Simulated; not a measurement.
# Be2C (Fm-3m): the host for defect calculations

Aim: the runs on the perfect crystal Be2C (Fm-3m) that a defect calculation needs first.

Main program and level: unnamed code; plane-wave PAW DFT, LDA; relaxation of the host's cell and atoms; PAW set soft_1, in the first sound run; inputs show where later runs differ.

**1. The starting structure**

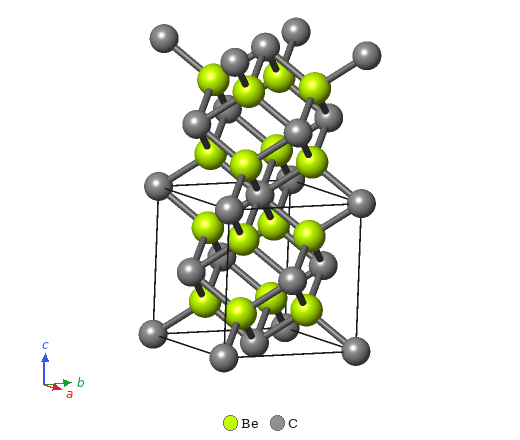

The cell as given, slightly off an axis (beryllium green, carbon grey). 1×1×2 cells are drawn. This picture shows the conventional cell, with its axes. Some periodic images of atoms are drawn too.

**2. Host cell relaxation**

Cell and atoms are relaxed together, until forces and stress fall under their thresholds.

Input file cell/input.yaml:

```yaml
crystal:
  lattice:
    - [0.0, 2.162256, 2.162256]
    - [2.162256, 0.0, 2.162256]
    - [2.162256, 2.162256, 0.0]
  atoms:
    - { symbol: Be, position: [0.75, 0.75, 0.75] }
    - { symbol: Be, position: [0.25, 0.25, 0.25] }
    - { symbol: C, position: [0.0, 0.0, 0.0] }
basis:
  ecutwfc: 420
  xc_grid: 2
hamiltonian:
  xc: lda
  pseudopotentials: { kind: paw, paw: { folder: soft_1 }, xc_functional: pbe }
kpoints:
  mp_grid: { grid: [11, 11, 11] }
scf:
  occupations: { method: fixed }
  max_iter: 100
relax:
  f_tol: 0.005
  max_steps: 60
  cell: {}
output:
  forces: true
  stress: true
checkpoint:
  write: "../cell.run"
  compress: false
  write_wavefunctions: false
  write_every: 100000
```

On the command line:

```console
$ dft run input.yaml --threads 4 --pin off --max-ram 15073MiB --backend cpu --events-out ev --progress --plain --runs-dir out
```

Numbers of over 12 decimals in the logs are rounded to 6 here.

Output:

```text
[... repeated set-up lines and file paths are left out, and long positions are rounded to six places ...]
Engine: dft, aarch64-unknown-linux-gnu
Pseudopotentials: kind: paw
Pseudopotential: Be, paw, valence charge 2, recommended cutoff 420 eV (normal), soft_1/Be.paw
Pseudopotential: C, paw, valence charge 4, recommended cutoff 420 eV (normal), soft_1/C.paw
Functional definition: SPW92
  exchange = slater_x
  correlation = pw_c
Crystal: 3 atoms, lattice volume = 20.219 Å³
Basis set: ecut = 420 eV, 411 PW (Γ), exchange–correlation on 48×48×48 points (8 copies of the dense FFT grid, shifted against one another)
Bands: 8, of which v1, the nominal top of the filled ones, is band 4 counted from 1 (3 counted from 0)
Symmetry: 48 space group operations
Space group: Fm-3m (ITA 225), of the structure as read, at distance tolerance 2.7e-5 Å
k-points: 56 of 1331
Non-local potential: Be, projectors of the file, l = 0: 2, l = 1: 2, l = 2: 1
Non-local potential: C, projectors of the file, l = 0: 2, l = 1: 2, l = 2: 1
PAW form: soft (Blöchl's): semilocal exchange-correlation on the pseudo side does not see the compensation charge
PAW frozen core: Be, regenerated for the run's functional, and the local potential with it (the file was generated under x = pbe(κ = 0.804, μ = 0.219515), c = pbe(β = 0.066725))
PAW frozen core: C, regenerated for the run's functional, and the local potential with it (the file was generated under x = pbe(κ = 0.804, μ = 0.219515), c = pbe(β = 0.066725))
PAW one-centre angular grid: Be, 110 points (default); XC on 64 Gauss nodes
PAW one-centre angular grid: C, 110 points (default); XC on 64 Gauss nodes
Initial density: superposition of atomic densities (chi_scale 0.1, normalization cell, long waves kept (reshape's long-wave potential 0.00 eV rms))
Initial wavefunctions: pseudopotential atomic-orbital guess
Functional: x = slater, c = lda
SCF iter   1: F=—  HF=-421.066104 eV  |F-HF|=—  |Δ(HF+E_count)|=         —  Δρ=9.28e-2  dr2=2.32e0  ethr=3.10e-3  ⟨swp⟩=4.7  Hψ=2980  notcnv=0  defer=38
preconditioner: auto → none  [insulator: Δε(μ)=2.598 eV  Ē_g=14.308 eV  n_scr=0 (ndim 8)  ℏωp=23.4 eV  f_vac=0.000  ε∞_Penn≈3.7]
SCF iter   2: F=—  HF=-420.394366 eV  |F-HF|=—  |Δ(HF+E_count)|=   6.72e-1  Δρ=3.67e-2  dr2=1.99e-1  ethr=3.10e-3  ⟨swp⟩=2.0  Hψ=1303  notcnv=0  defer=25
SCF iter   3: F=—  HF=-420.344969 eV  |F-HF|=—  |Δ(HF+E_count)|=   4.94e-2  Δρ=1.27e-2  dr2=2.56e-2  ethr=2.49e-3  ⟨swp⟩=2.6  Hψ=719  notcnv=0  defer=107
SCF iter   4: F=—  HF=-420.341755 eV  |F-HF|=—  |Δ(HF+E_count)|=   3.21e-3  Δρ=1.30e-3  dr2=3.11e-4  ethr=3.20e-4  ⟨swp⟩=1.9  Hψ=519  notcnv=0  defer=109
SCF iter   5: F=—  HF=-420.341768 eV  |F-HF|=—  |Δ(HF+E_count)|=   1.30e-5  Δρ=1.10e-4  dr2=1.44e-6  ethr=3.89e-6  ⟨swp⟩=1.8  Hψ=576  notcnv=0  defer=86
SCF iter   6: F=—  HF=-420.341769 eV  |F-HF|=—  |Δ(HF+E_count)|=   5.79e-7  Δρ=9.84e-6  dr2=1.48e-8  ethr=1.25e-9  ⟨swp⟩=4.0  Hψ=1345  notcnv=0
SCF iter   7: F=-420.341769 eV  HF=-420.341769 eV  |F-HF|=1.09e-10  |Δ(HF+E_count)|=   4.70e-9  Δρ=1.11e-6  dr2=1.56e-10  ethr=1.85e-10  ⟨swp⟩=1.6  Hψ=1358  notcnv=0
SCF 1 converged in 7 iterations: F = -420.341769 eV  dr2 = 1.56e-10
  greatest PAW one-centre occupation: 0.617 electrons in one spin orbital (limit 2), on the C atom at site 2 (counted from 0), in its partial waves of l = 0
relax step   1: F+E_penalty+E_count = -420.34176877 eV  Δ(F+E_penalty+E_count) = +0.000e0 eV  max|allowed force component| = 4.009e-17 eV/Å  Δτ_max = 0.0000 Å  P = -8.029 GPa  Ω = 20.219 Å³  (7 SCF iters, dr2 threshold 1.00e-7 eV, accepted)
[... the SCF cycles and remarks between the steps are left out from here to the last step ...]
relax step   2: F+E_penalty+E_count = -420.35632914 eV  Δ(F+E_penalty+E_count) = -1.456e-2 eV  max|allowed force component| = 5.860e-17 eV/Å  Δτ_max = 0.0000 Å  P = -4.510 GPa  Ω = 19.860 Å³  energy of the carried Pulay correction = +4.766e-4 eV  (4 SCF iters, dr2 threshold 3.00e-7 eV, accepted)
relax step   3: F+E_penalty+E_count = -420.36292852 eV  Δ(F+E_penalty+E_count) = -6.599e-3 eV  max|allowed force component| = 5.782e-17 eV/Å  Δτ_max = 0.0000 Å  P = +0.232 GPa  Ω = 19.419 Å³  energy of the carried Pulay correction = +1.075e-3 eV  (5 SCF iters, dr2 threshold 3.00e-7 eV, accepted)
relax step   4: F+E_penalty+E_count = -420.36291446 eV  Δ(F+E_penalty+E_count) = +1.407e-5 eV  max|allowed force component| = 7.710e-17 eV/Å  Δτ_max = 0.0000 Å  P = -0.006 GPa  Ω = 19.440 Å³  energy of the carried Pulay correction = +1.046e-3 eV  (3 SCF iters, dr2 threshold 1.35e-7 eV, accepted)
relax step   5: F+E_penalty+E_count = -420.36208180 eV  Δ(F+E_penalty+E_count) = +8.327e-4 eV  max|allowed force component| = 6.168e-17 eV/Å  Δτ_max = 0.0000 Å  P = -0.082 GPa  Ω = 19.440 Å³  stress off target by 8.21e-2 GPa  SCF on the basis re-selected at this cell (its energy is not comparable with the rows above)  (5 SCF iters)
relax step   6: F+E_penalty+E_count = -420.36209363 eV  Δ(F+E_penalty+E_count) = -1.183e-5 eV  max|allowed force component| = 1.203e-16 eV/Å  Δτ_max = 0.0000 Å  P = -0.000 GPa  Ω = 19.432 Å³  energy of the carried Pulay correction = +9.960e-6 eV  (3 SCF iters, dr2 threshold 1.68e-8 eV, accepted)
iter 1 solved again at ethr=1.50e-8 eV; its pass at ethr=3.10e-3 eV (dr2=1.20e-6 eV) is discarded
SCF iter   1: F=—  HF=-420.362064 eV  |F-HF|=—  |Δ(HF+E_count)|=         —  Δρ=7.87e-6  dr2=8.17e-9  ethr=1.50e-8  ⟨swp⟩=2.9  Hψ=4262  notcnv=0  defer=105
SCF iter   2: F=—  HF=-420.362064 eV  |F-HF|=—  |Δ(HF+E_count)|=   1.79e-9  Δρ=3.84e-6  dr2=1.86e-9  ethr=1.02e-10  ⟨swp⟩=1.5  Hψ=490  notcnv=0  defer=105
SCF iter   3: F=—  HF=-420.362064 eV  |F-HF|=—  |Δ(HF+E_count)|=  1.83e-10  Δρ=4.98e-7  dr2=4.58e-11  ethr=2.33e-11  ⟨swp⟩=2.0  Hψ=623  notcnv=0  defer=105
SCF iter   4: F=-420.362064 eV  HF=-420.362064 eV  |F-HF|=4.55e-13  |Δ(HF+E_count)|=  1.53e-11  Δρ=1.34e-7  dr2=1.71e-12  ethr=1.00e-12  ⟨swp⟩=5.0  Hψ=1518  notcnv=0
SCF 7 converged in 4 iterations: F = -420.362064 eV  dr2 = 1.71e-12
relax step   7: F+E_penalty+E_count = -420.36206380 eV  Δ(F+E_penalty+E_count) = +2.983e-5 eV  max|allowed force component| = 4.009e-17 eV/Å  Δτ_max = 0.0000 Å  P = -0.000 GPa  Ω = 19.432 Å³  stress off target by 4.16e-4 GPa  SCF on the basis re-selected at this cell (its energy is not comparable with the rows above)  (4 SCF iters)
basis re-selected at this cell: Δ(F+E_penalty+E_count) = +2.983e-5 eV, ΔP = -0.000 GPa vs the last step (what re-selecting the basis moved, of the pressure what is left beyond the Pulay correction that the steps carried, after the strain that the cell walked [...]
SCF converged after 4 iterations
Free energy (F): -420.362064 eV
Harris-Foulkes:  -420.362064 eV  (|F-HF|=4.55e-13)
Internal energy: -420.362064 eV  (E = F + TS)
E sigma→0 (E₀):  -420.362064 eV
Fermi energy:    9.864594 eV
--- Per-component energies (eV) ---
  E_band       = 26.534821
  E_kinetic    = 136.262038
  E_local      = -80.096186  (includes V_loc(G=0)·N_el)
  E_nonlocal   = 31.990044
  E_hartree    = 26.550506
  E_xc         = -89.686709
  E_vxc        = -102.588165  (∫ρ·V_xc dr)
  E_paw        = -201.868512  (= ΣΔE_a)
  E_vpaw       = -12.133928  (= ΣTr[D̂ρ^β])
  E_aug_tail   = 0.000013  (compensation charges beyond the density's cutoff)
  E_ewald      = -243.636664
  E_core_change = 0.123407  (= ΣΔE_core)
  E_smearing   = -0.000000  (= −TS)
  E_closure    = 0.000000  (closes the sum)
  Σ components = -420.362064   (vs F -420.362064, Δ=0.00e0)
--- Forces (eV/Å), atoms counted from 1 ---
  atom   1  Be     0.00000000     0.00000000     0.00000000
  atom   2  Be    -0.00000000    -0.00000000     0.00000000
  atom   3  C      0.00000000    -0.00000000     0.00000000
  max |Σ_I F_I| component: 3.47e-17 eV/Å
--- Stress (GPa, compression-positive) ---
       -0.000416      -0.000000      -0.000000
       -0.000000      -0.000416      -0.000000
       -0.000000      -0.000000      -0.000416
  P = ⅓ Tr σ = -0.0004 GPa (-0.004 kbar)
--- Relaxed structure (5 steps of the walk, 5 accepted, 2 SCFs on fresh bases) ---
  F+E_penalty+E_count = -420.36206380 eV   max|allowed force component| = 4.009e-17 eV/Å   (the final SCF, on the basis selected at the relaxed cell)
  cell:  # Å, volume = 19.4325 Å³
    - [0, 2.133860, 2.133860]
    - [2.133860, 0, 2.133860]
    - [2.133860, 2.133860, 0]
  atoms:
    - { symbol: Be, position: [0.750000, 0.750000, 0.750000] }
    - { symbol: Be, position: [0.25, 0.25, 0.25] }
    - { symbol: C, position: [0, 0, 0] }
```

Run time: 2.1 s. Hardware: 4 threads of Arm Neoverse V2, shared host; peak memory 0.26 GiB.

Relaxation path:

```csv
step,energy less that of the first step (eV),largest force component (eV/Å),pressure (GPa),volume (Å³)
1,0.0000,0.0000,-8.03,20.22
2,-0.0146,0.0000,-4.51,19.86
3,-0.0212,0.0000,0.23,19.42
4,-0.0211,0.0000,-0.01,19.44
5,-0.0203,0.0000,-0.08,19.44
6,-0.0203,0.0000,0.00,19.43
7*,-0.0203,0.0000,0.00,19.43
```

Relaxation steps marked * repeat the geometry before them on a plane-wave basis chosen anew for their cell, so energy and pressure can jump there. The log counts 2 steps on a newly chosen plane-wave basis, not all of them marked here; energy and pressure can jump at such steps.

The run keeps the 48 symmetry operations that it works with, so distortions that break them were not tested.

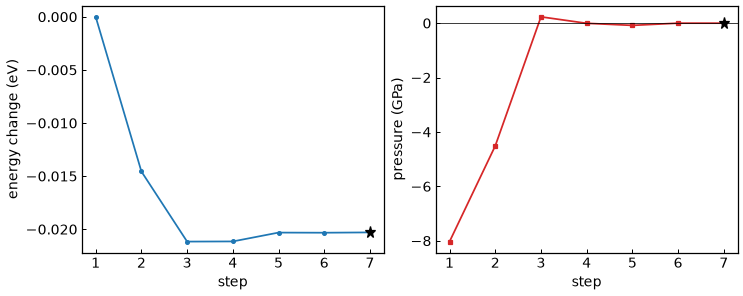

Energy and pressure along the relaxation. Stars mark steps on a basis chosen anew.

| conventional cell, symmetrised | before | after | change |
| --- | --- | --- | --- |
| a (Å) | 4.325 | 4.268 | -1.3 % |
| b (Å) | 4.325 | 4.268 | -1.3 % |
| c (Å) | 4.325 | 4.268 | -1.3 % |
| volume (Å³/atom) | 6.74 | 6.48 | -3.9 % |

Final coordinates:

```
Be C
1.0
     0.00000    2.13386    2.13386
     2.13386    0.00000    2.13386
     2.13386    2.13386    0.00000
Be C
2 1
Direct
  0.75000 0.75000 0.75000
  0.25000 0.25000 0.25000
  0.00000 0.00000 0.00000
```

This step gave:

```yaml
pressure: -4.16e-4 GPa
```

The relaxation ends with a pressure of 0.00 GPa.

**3. Dielectric tensors of the host**

The response to a uniform electric field gives the electronic dielectric tensor.

This step: plane-wave PAW DFPT, PBEsol; dielectric tensors, Born charges and zone-centre modes of the host; PAW set soft_1.

Input file eps/input.yaml:

```yaml
crystal:
  lattice:
    - [0.0, 2.13386034, 2.13386034]
    - [2.13386034, 0.0, 2.13386034]
    - [2.13386034, 2.13386034, 0.0]
  atoms:
    - { symbol: Be, position: [0.75, 0.75, 0.75] }
    - { symbol: Be, position: [0.25, 0.25, 0.25] }
    - { symbol: C, position: [0.0, 0.0, 0.0] }
basis:
  ecutwfc: 420
hamiltonian:
  xc: pbesol
  pseudopotentials: { kind: paw, paw: { folder: soft_1 }, xc_functional: pbe }
kpoints:
  mp_grid: { grid: [10, 10, 10] }
scf:
  occupations: { method: fixed }
  max_iter: 100
phonons:
  method: dfpt
  dielectric: true
  rigid_motions: translations
```

Output:

```text
[...]
Crystal: 3 atoms, lattice volume = 19.432 Å³
Basis set: ecut = 420 eV, 339 PW (Γ), exchange–correlation on 48×48×48 points (8 copies of the dense FFT grid, shifted against one another)
Bands: 8, of which v1, the nominal top of the filled ones, is band 4 counted from 1 (3 counted from 0)
Symmetry: 48 space group operations
k-points: 171 of 1000 (irreducible under 4 space group operations, time reversal used)
[...]
SCF iter   1: F=—  HF=-428.865236 eV  |F-HF|=—  |Δ(HF+E_count)|=         —  Δρ=9.28e-2  dr2=2.19e0  ethr=3.10e-3  ⟨swp⟩=4.9  Hψ=8960  notcnv=0  defer=139
[...]
SCF iter   8: F=-428.162825 eV  HF=-428.162825 eV  |F-HF|=1.14e-13  |Δ(HF+E_count)|=  5.65e-11  Δρ=9.36e-8  dr2=4.04e-13  ethr=1.25e-12  ⟨swp⟩=5.4  Hψ=5282  notcnv=0
SCF 1 converged in 8 iterations: F = -428.162825 eV  dr2 = 4.04e-13
[...]
NSCF: frozen V_eff on 8 k-points
DFPT response loops at Γ: preconditioner auto → none (the input reference at scf.mixing.eps_inf says where Resta's filter doesn't serve); β = 0.50; Broyden in place of MSR1
── the response to a field inside a basis, on 10×10×10 k-points: an SCF that follows is theirs, and a resumed run solves both again ──
Bands: 5, of which v1, the nominal top of the filled ones, is band 4 counted from 1 (3 counted from 0)
k-points: 110 of 1000 (irreducible under 12 space group operations)
[...]
Eigensolver: Dense (110 Hₖ)
SCF iter   1: F=—  HF=-428.163228 eV  |F-HF|=—  |Δ(HF+E_count)|=         —  Δρ=1.82e-4  dr2=8.57e-7  ethr=1.00e-1
[...]
SCF iter   3: F=-428.163229 eV  HF=-428.163229 eV  |F-HF|=3.56e-8  |Δ(HF+E_count)|=   3.28e-7  Δρ=1.84e-5  dr2=5.15e-8  ethr=2.75e-9
SCF 1 converged in 3 iterations: F = -428.163229 eV  dr2 = 5.15e-8
[...]
SCF converged after 8 iterations
Free energy (F): -428.162825 eV
[...]
Internal energy: -428.162825 eV  (E = F + TS)
E sigma→0 (E₀):  -428.162825 eV
Fermi energy:    10.046919 eV
[...]
--- Band table (eV; the first three rows and the last of 171) ---
[...]
[... further k-points left out ...]
--- Phonons (Γ-DFPT): 2 representative perturbations + reference, on 171 of 1000 k-points (Σ response iterations 7) ---
  k mesh reduced under 4 symmetry operations, with k and −k counted as one. Each operation leaves every solved perturbation unchanged. A smaller set is not considered because the run solves the response to a homogeneous field
  ASR residual: 4.474e-5 → 0.000e0 eV/Å²; symmetrization residual: 4.390e-8 eV/Å²
  ASR residual per site (eV/Å²): 8.01e-7 8.01e-7 4.47e-5
  Γ frequencies (cm⁻¹): 0.00 0.00 0.00 689.29 689.29 689.29 733.76 733.76 733.76
  ε∞ (high-frequency dielectric tensor):
        6.908600    -0.000000    -0.000000
       -0.000000     6.908600    -0.000000
       -0.000000    -0.000000     6.908600
  ε⁰ (static dielectric tensor: ions relaxed, cell fixed):
       13.687211     0.000000    -0.000000
        0.000000    13.687211     0.000000
       -0.000000     0.000000    13.687211
  ε⁰ − ε∞ (ionic part):
        6.778611     0.000000    -0.000000
        0.000000     6.778611     0.000000
       -0.000000     0.000000     6.778611
  softest optical mode at Γ: 689.29 cm⁻¹; the repairs (sum rule, projections) moved no ω² at Γ by more than (1.01 cm⁻¹)²
  Born effective charges Z* (e; rows j = field, columns β = displacement):
    site 0:
         1.51390    0.00000   -0.00000
         0.00000    1.51390   -0.00000
        -0.00000    0.00000    1.51390
    site 1:
         1.51390   -0.00000   -0.00000
         0.00000    1.51390    0.00000
        -0.00000   -0.00000    1.51390
    site 2:
        -3.02781    0.00000    0.00000
        -0.00000   -3.02781    0.00000
         0.00000    0.00000   -3.02781
  Z* charge neutrality: 8.241e-4 e pre-enforcement
  solved inside a basis spanned on kpoints, on 10×10×10 k-points, its susceptibility summed on 14×14×14: ε∞ is read to err by 2.0e-2, Z* by 1.0e-2 e (field_mesh: kpoints solves on kpoints); Z* is corrected for what the basis lacks
  optical modes at Γ without the LO–TO term, one row a degenerate level:
      ω (cm⁻¹)  modes    IR ((D/Å)²/amu)
        689.29      3            88.0305
        733.76      3             0.0000
  optical modes at Γ + LO–TO along q̂ = [1.0000, 0.0000, 0.0000]:
      ω (cm⁻¹)  modes    IR ((D/Å)²/amu)
        689.29      2            58.6870
        733.76      3             0.0000
        970.21      1            29.3435
  optical modes at Γ + LO–TO along q̂ = [0.0000, 1.0000, 0.0000]:
      ω (cm⁻¹)  modes    IR ((D/Å)²/amu)
        689.29      2            58.6870
        733.76      3             0.0000
        970.21      1            29.3435
  optical modes at Γ + LO–TO along q̂ = [0.0000, 0.0000, 1.0000]:
      ω (cm⁻¹)  modes    IR ((D/Å)²/amu)
        689.29      2            58.6870
        733.76      3             0.0000
        970.21      1            29.3435
```

It took 5.9 s on 4 threads; peak memory 0.42 GiB.

Electronic dielectric tensor:

```
6.91 0.00 0.00
0.00 6.91 0.00
0.00 0.00 6.91
```

Static dielectric tensor:

```
13.69  0.00  0.00
 0.00 13.69  0.00
 0.00  0.00 13.69
```

The electronic dielectric tensor is isotropic, 6.91. The static dielectric tensor is isotropic, 13.69.

**4. Primitive cell on a dense mesh**

A dense mesh gives the host's converged energy, against which the supercell's sampling is tested.

This step: plane-wave PAW DFT, LDA; single point of the host's primitive cell on a dense mesh; PAW set soft_1.

Input file dense/input.yaml:

```yaml
crystal:
  lattice:
    - [0.0, 2.13386034, 2.13386034]
    - [2.13386034, 0.0, 2.13386034]
    - [2.13386034, 2.13386034, 0.0]
  atoms:
    - { symbol: Be, position: [0.75, 0.75, 0.75] }
    - { symbol: Be, position: [0.25, 0.25, 0.25] }
    - { symbol: C, position: [0.0, 0.0, 0.0] }
basis:
  ecutwfc: 420
  xc_grid: 2
hamiltonian:
  xc: lda
  pseudopotentials: { kind: paw, paw: { folder: soft_1 }, xc_functional: pbe }
kpoints:
  mp_grid: { grid: [11, 11, 11] }
scf:
  occupations: { method: fermi_dirac, width: 0.01 }
  max_iter: 80
```

Output:

```text
[...]
Crystal: 3 atoms, lattice volume = 19.432 Å³
Basis set: ecut = 420 eV, 339 PW (Γ), exchange–correlation on 48×48×48 points (8 copies of the dense FFT grid, shifted against one another)
Bands: 8, of which v1, the nominal top of the filled ones, is band 4 counted from 1 (3 counted from 0)
Symmetry: 48 space group operations
[...]
k-points: 56 of 1331
[...]
SCF iter   1: F=—  HF=-421.127022 eV  |F-HF|=—  |Δ(HF+E_count)|=         —  Δρ=9.77e-2  dr2=2.42e0  ethr=3.10e-3  ⟨swp⟩=5.8  Hψ=3308  notcnv=0
[...]
SCF iter   7: F=-420.362064 eV  HF=-420.362064 eV  |F-HF|=3.59e-11  |Δ(HF+E_count)|=  5.80e-10  Δρ=7.94e-7  dr2=6.24e-11  ethr=9.12e-11  ⟨swp⟩=1.0  Hψ=1311  notcnv=0
SCF 1 converged in 7 iterations: F = -420.362064 eV  dr2 = 6.24e-11
[...]
SCF converged after 7 iterations
Free energy (F): -420.362064 eV
[...]
Internal energy: -420.362064 eV  (E = F + TS)
E sigma→0 (E₀):  -420.362064 eV
Fermi energy:    10.512906 eV
[...]
```

The job ended after 0.32 s (4 threads; peak memory 0.23 GiB; 0.82 s of CPU time).

(Continued in part 2 of 2.)

[Logs are printed without paths, hosts, clocks, repeated set-up lines and the standing remarks that a program may print on its own settings, such as how far it seeks lower states.]

[Hosts, paths, dates, database ids (printed as entryN), source tags and the programs' standing remarks are cut or masked in the printed files.]

[Runs of the host that timed out are not shown.]

[For some hosts the program warned that the k-mesh of the response run may be too coarse for force constants and the static dielectric constant; such warnings are not always shown.]
